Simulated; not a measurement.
## BP (F-43m): F_P, q = +2

Aim: the structure, spin and electronic states of F_P in BP (F-43m) with charge +2. The model is a cell of 54 host atoms with 1 P taken out and 1 F put in.

Calculated with an electronic-structure code; plane-wave PAW DFT, r2SCAN; relaxation and single points of a defect supercell at fixed charge in a uniform background.

### 1. The starting structure

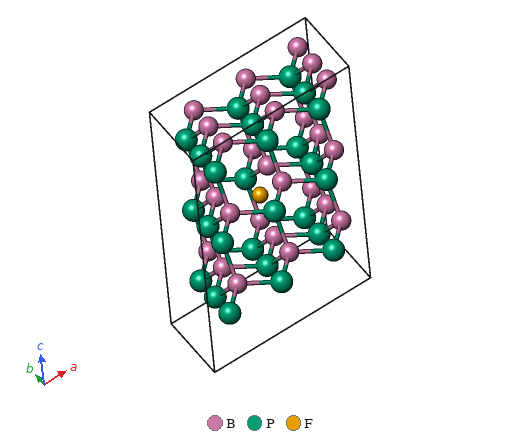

Start, viewed slightly off an axis; boron pink, phosphorus teal, fluorine orange.

The cell holds 54 atoms: 27 B, 26 P and 1 F. Its edges and angles: a = 9.623 Å, b = 9.623 Å, c = 9.623 Å, α = 60.0°, β = 60.0°, γ = 60.0°. It derives from BP (space group F-43m). Nearest the centre at fractional (0.250, 0.583, 0.583): F10 at 0.00 Å, B35 at 1.96 Å, B29 at 1.96 Å, B17 at 1.96 Å, B33 at 1.96 Å, P28 at 3.21 Å, P14 at 3.21 Å, P6 at 3.21 Å. The cell carries charge +2.

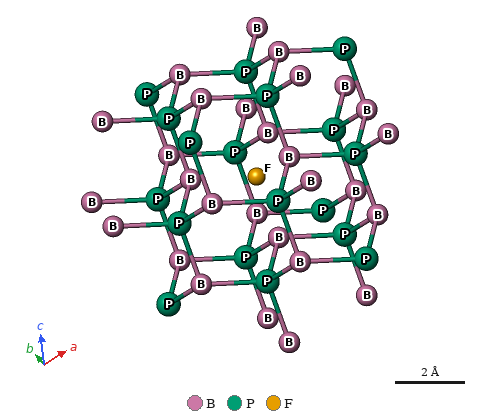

The atoms within 5 Å of the centre.

As a file:

```xyz
54
Lattice="0.0000 6.8046 6.8046 6.8046 0.0000 6.8046 6.8046 6.8046 0.0000" Properties=species:S:1:pos:R:3 pbc="T T T"
B     0.0000    0.0000    0.0000
P     3.4023    3.4023    3.4023
B     2.2682    2.2682    0.0000
P     5.6705    5.6705    3.4023
B     4.5364    4.5364    0.0000
P     7.9386    7.9386    3.4023
B     2.2682    0.0000    2.2682
P     5.6705    3.4023    5.6705
B     4.5364    2.2682    2.2682
F     7.9386    5.6705    5.6705
B     6.8046    4.5364    2.2682
P    10.2068    7.9386    5.6705
B     4.5364    0.0000    4.5364
P     7.9386    3.4023    7.9386
B     6.8046    2.2682    4.5364
P    10.2068    5.6705    7.9386
B     9.0727    4.5364    4.5364
P    12.4750    7.9386    7.9386
B     0.0000    2.2682    2.2682
P     3.4023    5.6705    5.6705
B     2.2682    4.5364    2.2682
P     5.6705    7.9386    5.6705
B     4.5364    6.8046    2.2682
P     7.9386   10.2068    5.6705
B     2.2682    2.2682    4.5364
P     5.6705    5.6705    7.9386
B     4.5364    4.5364    4.5364
P     7.9386    7.9386    7.9386
B     6.8046    6.8046    4.5364
P    10.2068   10.2068    7.9386
B     4.5364    2.2682    6.8046
P     7.9386    5.6705   10.2068
B     6.8046    4.5364    6.8046
P    10.2068    7.9386   10.2068
B     9.0727    6.8046    6.8046
P    12.4750   10.2068   10.2068
B     0.0000    4.5364    4.5364
P     3.4023    7.9386    7.9386
B     2.2682    6.8046    4.5364
P     5.6705   10.2068    7.9386
B     4.5364    9.0727    4.5364
P     7.9386   12.4750    7.9386
B     2.2682    4.5364    6.8046
P     5.6705    7.9386   10.2068
B     4.5364    6.8046    6.8046
P     7.9386   10.2068   10.2068
B     6.8046    9.0727    6.8046
P    10.2068   12.4750   10.2068
B     4.5364    4.5364    9.0727
P     7.9386    7.9386   12.4750
B     6.8046    6.8046    9.0727
P    10.2068   10.2068   12.4750
B     9.0727    9.0727    9.0727
P    12.4750   12.4750   12.4750
```

Screening for the image-charge correction: ε∞ = 9.31, ε0 = 9.42, computed on the host (DFPT, PBEsol, on the r2SCAN cell), and a cell off the functional's own equilibrium shifts the ionic part.

The cell's shortest repeat is 9.6 Å.

### 2. Relaxing the atoms, r2SCAN

Random displacements of about 0.05 Å break the site symmetry at the start, so that the relaxation can reach a distorted minimum if there is one. Forces are taken on a 2×2×2 shifted mesh. The cell holds 2 electrons fewer than the neutral one, with a uniform background that keeps it neutral on the whole.

Contents of qp2.relax/input.yaml:

```yaml
crystal:
  lattice:
    - [0.0, 2.26818541, 2.26818541]
    - [2.26818541, 0.0, 2.26818541]
    - [2.26818541, 2.26818541, 0.0]
  atoms:
    - { symbol: B, position: [0.0, 0.0, 0.0] }
    - { symbol: P, position: [0.75, 0.75, 0.75] }
  supercell: [3, 3, 3]
  defects: [{ substitution: { at: 9, symbol: F } }]
total_charge: 2
basis:
  ecutwfc: 500
  xc_grid: 2
hamiltonian:
  xc: r2scan
  pseudopotentials: { kind: paw, paw: { folder: soft_1 } }
kpoints:
  mp_grid: { grid: [2, 2, 2], shift: [0.5, 0.5, 0.5] }
scf:
  occupations: { method: fixed }
  max_iter: 80
output:
  forces: true
  charged_corrections: { epsilon: 9.31, static_epsilon: 9.42 }
relax:
  f_tol: 0.02
  max_steps: 80
  random_displacement: { amplitude: 0.05, seed: 6255 }
checkpoint:
  write: "../qp2.relax.run"
  compress: false
  write_wavefunctions: true
  write_every: 100000
```

On the command line:

```sh
dft run input.yaml --threads 4 --pin off --max-ram 7536MiB --backend cpu --events-out ev --progress --plain --runs-dir out
```

Numbers of over 12 decimals in the logs are rounded to 6 here.

The program printed:

```text
[... repeated set-up lines and file paths are left out, and long positions are rounded to six places ...]
Engine: dft, aarch64-unknown-linux-gnu
Pseudopotentials: kind: paw
Pseudopotential: B, paw, valence charge 3, recommended cutoff 500 eV (meta_gga), soft_1/B.paw
Pseudopotential: P, paw, valence charge 5, recommended cutoff 500 eV (meta_gga), soft_1/P.paw
Pseudopotential: F, paw, valence charge 7, recommended cutoff 500 eV (meta_gga), soft_1/F.paw
Functional definition: r2SCAN
  parameter k0 = 0.174
  parameter k1 = 0.065
  parameter a1 = 4.9479
  exchange = r2scan_x(k0 = k0, k1 = k1, a1 = a1)
  correlation = r2scan_c
Crystal: 54 atoms, lattice volume = 630.129 Å³
Basis set: ecut = 500 eV, 16049 PW (Γ), exchange–correlation on 144×144×144 points (8 copies of the dense FFT grid, shifted against one another)
Bands: 162, of which v1, the nominal top of the filled ones, is band 108 counted from 1 (107 counted from 0)
Symmetry: 1 space group operations
k-points: 4 of 8 (time reversal used)
Non-local potential: B, projectors of the file, l = 0: 2, l = 1: 2, l = 2: 1
Non-local potential: P, projectors of the file, l = 0: 2, l = 1: 2, l = 2: 1
Non-local potential: F, projectors of the file, l = 0: 2, l = 1: 2, l = 2: 1
PAW form: soft (Blöchl's): semilocal exchange-correlation on the pseudo side does not see the compensation charge
PAW frozen core: B, regenerated for the run's functional (the file was generated under x = pbe(κ = 0.804, μ = 0.219515), c = pbe(β = 0.066725))
PAW frozen core: P, regenerated for the run's functional (the file was generated under x = pbe(κ = 0.804, μ = 0.219515), c = pbe(β = 0.066725))
PAW frozen core: F, regenerated for the run's functional (the file was generated under x = pbe(κ = 0.804, μ = 0.219515), c = pbe(β = 0.066725))
PAW one-centre angular grid: B, 302 points (default); XC on 223 of its mesh's 2233 points in the sphere
PAW one-centre angular grid: P, 302 points (default); XC on 160 Gauss nodes
PAW one-centre angular grid: F, 302 points (default); XC on 160 Gauss nodes
Initial density: superposition of atomic densities (chi_scale 0.1, normalization cell, long waves kept (reshape's long-wave potential 0.78 eV rms))
Initial wavefunctions: pseudopotential atomic-orbital guess
Functional: x = r2scan, c = r2scan; τ floored in thin density (d = 2e-4 eV/Å³)
SCF iter   1: F=—  HF=-24857.745873 eV  |F-HF|=—  |Δ(HF+E_count)|=         —  Δρ=1.87e-1  dr2=3.89e2  dr2_τ=1.16e1  ethr=3.10e-3  ⟨swp⟩=6.0  Hψ=2433  notcnv=0  defer=201
preconditioner: auto → Resta (q_TF=auto, 2.282 Å⁻¹)  ε∞=4.5  [insulator: Δε(μ)=0.113 eV  Ē_g=11.647 eV  n_scr=136 (ndim 8)  ℏωp=21.7 eV  f_vac=0.000  ε∞_Penn≈4.5]
SCF iter   2: F=—  HF=-24832.347525 eV  |F-HF|=—  |Δ(HF+E_count)|=    2.54e1  Δρ=1.29e-1  dr2=6.65e1  dr2_τ=8.29e0  ethr=3.10e-3  ⟨swp⟩=7.0  Hψ=3294  notcnv=0  defer=207
SCF iter   3: F=—  HF=-24815.153356 eV  |F-HF|=—  |Δ(HF+E_count)|=    1.72e1  Δρ=5.31e-2  dr2=1.41e1  dr2_τ=3.88e-1  ethr=3.10e-3  ⟨swp⟩=5.5  Hψ=1607  notcnv=0  defer=206
SCF iter   4: F=—  HF=-24814.171193 eV  |F-HF|=—  |Δ(HF+E_count)|=   9.82e-1  Δρ=3.81e-2  dr2=8.14e0  dr2_τ=4.49e-1  ethr=3.10e-3  ⟨swp⟩=7.2  Hψ=1811  notcnv=0  defer=204
SCF iter   5: F=—  HF=-24812.795958 eV  |F-HF|=—  |Δ(HF+E_count)|=    1.38e0  Δρ=3.50e-3  dr2=2.21e-1  dr2_τ=1.41e-2  ethr=3.10e-3  ⟨swp⟩=4.2  Hψ=1110  notcnv=0  defer=204
SCF iter   6: F=—  HF=-24812.767781 eV  |F-HF|=—  |Δ(HF+E_count)|=   2.82e-2  Δρ=1.26e-3  dr2=1.33e-2  dr2_τ=3.86e-4  ethr=1.02e-4  ⟨swp⟩=5.2  Hψ=928  notcnv=0  defer=208
SCF iter   7: F=—  HF=-24812.770780 eV  |F-HF|=—  |Δ(HF+E_count)|=   3.00e-3  Δρ=5.13e-4  dr2=3.60e-3  dr2_τ=7.05e-5  ethr=6.14e-6  ⟨swp⟩=3.2  Hψ=906  notcnv=0  defer=208
SCF iter   8: F=—  HF=-24812.770362 eV  |F-HF|=—  |Δ(HF+E_count)|=   4.18e-4  Δρ=3.84e-4  dr2=1.21e-3  dr2_τ=4.10e-5  ethr=1.67e-6  ⟨swp⟩=3.2  Hψ=1283  notcnv=0  defer=208
SCF iter   9: F=—  HF=-24812.770140 eV  |F-HF|=—  |Δ(HF+E_count)|=   2.22e-4  Δρ=1.79e-4  dr2=2.87e-4  dr2_τ=8.59e-6  ethr=5.59e-7  ⟨swp⟩=2.0  Hψ=940  notcnv=0  defer=208
SCF iter  10: F=—  HF=-24812.770075 eV  |F-HF|=—  |Δ(HF+E_count)|=   6.51e-5  Δρ=4.67e-5  dr2=1.73e-5  dr2_τ=5.40e-7  ethr=1.33e-7  ⟨swp⟩=2.2  Hψ=772  notcnv=0  defer=208
SCF iter  11: F=-24812.770071 eV  HF=-24812.770072 eV  |F-HF|=7.66e-8  |Δ(HF+E_count)|=   3.63e-6  Δρ=3.59e-6  dr2=1.24e-7  dr2_τ=8.73e-9  ethr=4.63e-9  ⟨swp⟩=5.8  Hψ=2037  notcnv=0
SCF 1 converged in 11 iterations: F = -24812.770071 eV  dr2 = 1.24e-7
  greatest PAW one-centre occupation: 0.938 electrons in one spin orbital (limit 2), on the F atom at site 9 (counted from 0), in its partial waves of l = 0
relax step   1: F+E_penalty+E_count = -24812.77007143 eV  Δ(F+E_penalty+E_count) = +0.000e0 eV  max|allowed force component| = 2.181e0 eV/Å  Δτ_max = 0.0000 Å  (11 SCF iters, dr2 threshold 1.00e-5 eV, accepted)
[... the SCF cycles and remarks between the steps are left out from here to the last step ...]
relax step   2: F+E_penalty+E_count = -24814.40088834 eV  Δ(F+E_penalty+E_count) = -1.631e0 eV  max|allowed force component| = 1.107e0 eV/Å  Δτ_max = 0.1257 Å  (6 SCF iters, dr2 threshold 1.00e-4 eV, accepted)
relax step   3: F+E_penalty+E_count = -24814.89343224 eV  Δ(F+E_penalty+E_count) = -4.925e-1 eV  max|allowed force component| = 4.167e-1 eV/Å  Δτ_max = 0.2000 Å  (6 SCF iters, dr2 threshold 7.66e-5 eV, accepted)
relax step   4: F+E_penalty+E_count = -24815.01856244 eV  Δ(F+E_penalty+E_count) = -1.251e-1 eV  max|allowed force component| = 4.866e-1 eV/Å  Δτ_max = 0.1930 Å  (6 SCF iters, dr2 threshold 2.46e-5 eV, accepted)
relax step   5: F+E_penalty+E_count = -24815.05671700 eV  Δ(F+E_penalty+E_count) = -3.815e-2 eV  max|allowed force component| = 3.573e-1 eV/Å  Δτ_max = 0.0363 Å  (5 SCF iters, dr2 threshold 3.35e-5 eV, accepted)
relax step   6: F+E_penalty+E_count = -24815.09088828 eV  Δ(F+E_penalty+E_count) = -3.417e-2 eV  max|allowed force component| = 3.995e-1 eV/Å  Δτ_max = 0.0759 Å  (5 SCF iters, dr2 threshold 6.89e-5 eV, accepted)
relax step   7: F+E_penalty+E_count = -24815.20651776 eV  Δ(F+E_penalty+E_count) = -1.156e-1 eV  max|allowed force component| = 8.758e-1 eV/Å  Δτ_max = 0.2000 Å  (6 SCF iters, dr2 threshold 8.61e-5 eV, accepted)
relax step   8: F+E_penalty+E_count = -24815.36415977 eV  Δ(F+E_penalty+E_count) = -1.576e-1 eV  max|allowed force component| = 4.127e-2 eV/Å  Δτ_max = 0.1737 Å  (6 SCF iters, dr2 threshold 1.00e-4 eV, accepted)
relax step   9: F+E_penalty+E_count = -24815.36416173 eV  Δ(F+E_penalty+E_count) = -1.967e-6 eV  max|allowed force component| = 4.151e-2 eV/Å  Δτ_max = 0.0000 Å  (4 SCF iters, accepted)
SCF iter   1: F=—  HF=-24815.364669 eV  |F-HF|=—  |Δ(HF+E_count)|=         —  Δρ=8.35e-4  dr2=2.96e-3  dr2_τ=5.34e-3  ethr=1.93e-5  ⟨swp⟩=5.0  Hψ=1296  notcnv=0  defer=208
SCF iter   2: F=—  HF=-24815.366273 eV  |F-HF|=—  |Δ(HF+E_count)|=   1.60e-3  Δρ=4.19e-4  dr2=6.40e-4  dr2_τ=2.84e-5  ethr=1.37e-6  ⟨swp⟩=2.5  Hψ=1122  notcnv=0  defer=208
SCF iter   3: F=—  HF=-24815.366280 eV  |F-HF|=—  |Δ(HF+E_count)|=   6.60e-6  Δρ=1.09e-4  dr2=4.45e-5  dr2_τ=3.23e-6  ethr=2.96e-7  ⟨swp⟩=2.0  Hψ=880  notcnv=0  defer=208
SCF iter   4: F=—  HF=-24815.366057 eV  |F-HF|=—  |Δ(HF+E_count)|=   2.23e-4  Δρ=3.61e-5  dr2=5.79e-6  dr2_τ=4.08e-7  ethr=2.06e-8  ⟨swp⟩=2.0  Hψ=882  notcnv=0  defer=208
SCF iter   5: F=—  HF=-24815.366057 eV  |F-HF|=—  |Δ(HF+E_count)|=   1.24e-7  Δρ=8.69e-6  dr2=3.63e-7  dr2_τ=2.07e-8  ethr=2.68e-9  ⟨swp⟩=2.0  Hψ=881  notcnv=0  defer=208
SCF iter   6: F=-24815.366057 eV  HF=-24815.366057 eV  |F-HF|=2.22e-9  |Δ(HF+E_count)|=   1.76e-7  Δρ=1.78e-6  dr2=1.99e-8  dr2_τ=1.42e-9  ethr=4.63e-11  ⟨swp⟩=5.0  Hψ=2055  notcnv=0
SCF 10 converged in 6 iterations: F = -24815.366057 eV  dr2 = 1.99e-8
relax step  10: F+E_penalty+E_count = -24815.36605732 eV  Δ(F+E_penalty+E_count) = -1.896e-3 eV  max|allowed force component| = 1.011e-2 eV/Å  Δτ_max = 0.0099 Å  (6 SCF iters, accepted)
NSCF: frozen V_eff on 4 k-points
the band table was solved once a step of the walk had ended and its energy, with any forces and stress, was formed, with the checks that follow a solve (3943 applications of the Hamiltonian). They found nothing against the state; [...]
iter 1 solved again at ethr=9.18e-12 eV; its pass at ethr=3.10e-3 eV (dr2=1.98e-8 eV) is discarded
SCF iter   1: F=—  HF=-24815.366057 eV  |F-HF|=—  |Δ(HF+E_count)|=         —  Δρ=1.78e-6  dr2=1.99e-8  dr2_τ=1.42e-9  ethr=9.18e-12  ⟨swp⟩=1.0  Hψ=1812  notcnv=0
SCF iter   2: F=-24815.366057 eV  HF=-24815.366057 eV  |F-HF|=2.94e-9  |Δ(HF+E_count)|=   4.27e-9  Δρ=1.01e-6  dr2=6.35e-9  dr2_τ=2.67e-10  ethr=9.18e-12  ⟨swp⟩=3.0  Hψ=1528  notcnv=0
SCF 11 converged in 2 iterations: F = -24815.366057 eV  dr2 = 6.35e-9
NSCF: frozen V_eff on 4 k-points
the band table was solved once a step of the walk had ended and its energy, with any forces and stress, was formed, with the checks that follow a solve (2470 applications of the Hamiltonian). They found nothing against the state; [...]
SCF converged after 2 iterations
Free energy (F): -24815.366057 eV
Harris-Foulkes:  -24815.366057 eV  (|F-HF|=2.94e-9)
Internal energy: -24815.366057 eV  (E = F + TS)
E sigma→0 (E₀):  -24815.366057 eV
Fermi energy:    8.601163 eV
--- Per-component energies (eV) ---
  E_band       = 417.048152
  E_kinetic    = 3347.254171
  E_local      = -2351.724408  (includes V_loc(G=0)·N_el)
  E_nonlocal   = 1104.380187
  E_hartree    = 739.030200
  E_xc         = -2724.384705
  E_vxc        = -2954.530470  (∫ρ·V_xc dr)
  E_paw        = -17071.941442  (= ΣΔE_a)
  E_vpaw       = -343.342900  (= ΣTr[D̂ρ^β])
  E_aug_tail   = 0.000297  (compensation charges beyond the density's cutoff)
  E_vtau       = 136.950771  (kinetic-family band-sum trace: ∫τ·v_τ [+ j·A + Jᵃ·Aᵃ] dr)
  E_ewald      = -7855.089126
  E_core_change = -2.891230  (= ΣΔE_core)
  E_smearing   = -0.000000  (= −TS)
  E_closure    = -0.000000  (closes the sum)
  E_deformation_potential = 32.006964  (in the stress; not in F)
  Σ components = -24815.366057   (vs F -24815.366057, Δ=0.00e0)
--- Forces (eV/Å), atoms counted from 1 ---
  atom   1  B      0.00058728    -0.00339429    -0.00250408
  atom   2  P     -0.00175966    -0.00104074     0.00226929
  [... 5 atoms left out ...]
  atom   8  P      0.00308308     0.00551022    -0.00245729
  [... 1 atom left out ...]
  atom  10  F     -0.00243893     0.00563550     0.00331161
  [... 3 atoms left out ...]
  atom  14  P      0.00075505     0.00420535     0.00003264
  [... 1 atom left out ...]
  atom  16  P     -0.00107623     0.00096071     0.00158302
  atom  17  B      0.00654093    -0.00963368    -0.00980370
  [... 4 atoms left out ...]
  atom  22  P      0.00368418    -0.00321526     0.00898227
  [... 3 atoms left out ...]
  atom  26  P      0.00019896     0.00480540     0.00096816
  [... 2 atoms left out ...]
  atom  29  B     -0.00164841     0.00097722    -0.00539226
  [... 3 atoms left out ...]
  atom  33  B     -0.00028532    -0.00324576    -0.00038935
  [... 1 atom left out ...]
  atom  35  B      0.00140452     0.00732146    -0.00031826
  [... 19 atoms left out ...]
  max |Σ_I F_I| component: 4.65e-3 eV/Å
--- Charged-cell corrections in eV (Makov–Payne, q = +2.000 e, ε = 9.420) ---
  F (periodic)     = -24815.366057  (uncorrected; the corrections below are reported, never added to it)
  E_corr1          = +1.029977  (monopole, q²α_M/2εL)
  F Makov-Payne    = -24814.336081  (F + E_corr1; no measured alignment; for a localised charge, not one spread in a band: unchecked)
  no potential alignment in this run, which stands beside a crystal: run the host's input off dft write-host-input, and read the two finished runs by dft place-levels (neither reads a slab, a wire or a sheet, whose cell leaves a vacuum)
--- Band table (eV) ---
  k-point 0: bands = ["-18.0403", "-7.0555", "-6.0646", "-5.4933", [... 154 left out ...] "15.2483", "15.3864", "15.7024", "15.7506"]
  k-point 1: bands = ["-18.0403", "-6.7297", "-6.3902", "-6.0319", [... 154 left out ...] "15.3809", "15.4287", "15.5317", "15.5725"]
  [... further k-points left out ...]
--- Relaxed structure (10 steps of the walk, 10 accepted, 0 SCFs on fresh bases) ---
  F+E_penalty+E_count = -24815.36605732 eV   max|allowed force component| = 1.011e-2 eV/Å
  atoms:
    - { symbol: B, position: [-0.000390, -0.000876, 0.000428] }
    - { symbol: P, position: [0.250064, 0.248908, 0.250217] }
    [... 5 atoms left out ...]
    - { symbol: P, position: [0.248010, 0.580097, 0.250903] }
    [... 1 atom left out ...]
    - { symbol: F, position: [0.186990, 0.603646, 0.604820] }
    [... 3 atoms left out ...]
    - { symbol: P, position: [0.248019, 0.919097, 0.250897] }
    [... 1 atom left out ...]
    - { symbol: P, position: [0.247992, 0.919363, 0.581436] }
    - { symbol: B, position: [0.000801, 0.665457, 0.666728] }
    [... 4 atoms left out ...]
    - { symbol: P, position: [0.587095, 0.249911, 0.581233] }
    [... 3 atoms left out ...]
    - { symbol: P, position: [0.587088, 0.579903, 0.251263] }
    [... 2 atoms left out ...]
    - { symbol: B, position: [0.348362, 0.287229, 0.681947] }
    [... 3 atoms left out ...]
    - { symbol: B, position: [0.348381, 0.680657, 0.288487] }
    [... 1 atom left out ...]
    - { symbol: B, position: [0.348380, 0.680833, 0.682060] }
    [... 19 atoms left out ...]
```

The job ended after 4.3 min (4 threads of Arm Neoverse V1, shared host; peak memory 3 GiB; 17 min of CPU time).

The steps of the relaxation:

```tsv
step	energy less that of the first step (eV)	largest force component (eV/Å)
1	0.0000	2.1807
2	-1.6308	1.1073
3	-2.1234	0.4167
4	-2.2485	0.4866
5	-2.2866	0.3573
6	-2.3208	0.3995
7	-2.4364	0.8758
8	-2.5941	0.0413
9	-2.5941	0.0415
10	-2.5960	0.0101
```

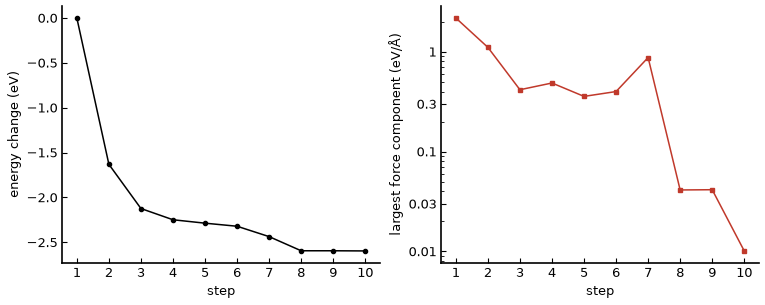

Energy and largest force along the relaxation.

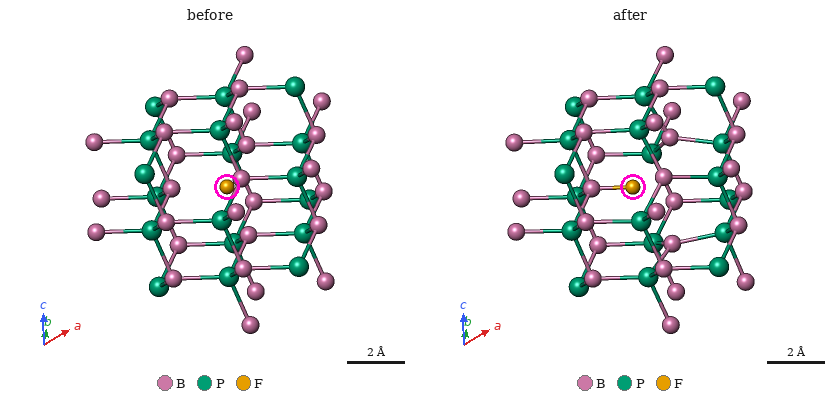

Before and after: the atoms that start within 5 Å of the centre. F10, which moves most, is ringed if it is among them.

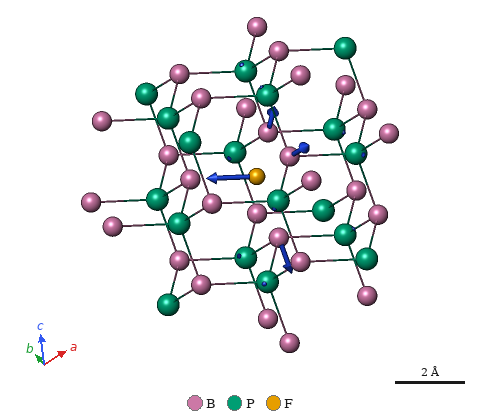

Displacements in the relaxation from the typed sites near the centre, exaggerated, the mean shift taken out; the longest in the cell stands for 0.50 Å.

The atoms that moved most (Å, from the sites as typed, ahead of the random displacement, the mean shift of all atoms taken out):

```tsv
atom	dx	dy	dz	length
F10	0.290	-0.285	-0.284	0.496
B35	0.207	0.205	0.205	0.356
B33	-0.205	-0.205	0.204	0.354
B29	-0.204	0.204	-0.205	0.354
P28	-0.033	0.010	0.010	0.036
P26	-0.009	0.032	0.009	0.034
P22	-0.010	0.009	0.031	0.034
P16	0.011	-0.029	0.011	0.033
```

The largest force component ends at 0.0101 eV/Å, within the tolerance of 0.02 eV/Å. The energy fell by 2.60 eV, counted from the randomly displaced start.

Neighbours of F10 at the end:

```tsv
atom	distance (Å)
B17	1.463
B35	2.525
B33	2.529
B29	2.529
P52	2.821
P48	2.822
P46	2.825
P16	3.255
P12	3.255
P14	3.256
P6	3.257
P8	3.261
P4	3.262
```

Among the atoms that came to bonding distance: B17–F10 1.46 Å (from 1.96).

(Continued in part 2 of 2.)

[Logs are printed without paths, hosts, clocks, repeated set-up lines and the standing remarks that a program may print on its own settings, such as how far it seeks lower states.]

[Hosts, paths, dates, database ids (printed as entryN), source tags and the programs' standing remarks are cut or masked in the printed files.]

[A defect's name tells the site on which it was built; relaxed atoms can leave that site.]

[For some hosts the program warned that the k-mesh of the response run may be too coarse for force constants and the static dielectric constant; such warnings are not shown here.]
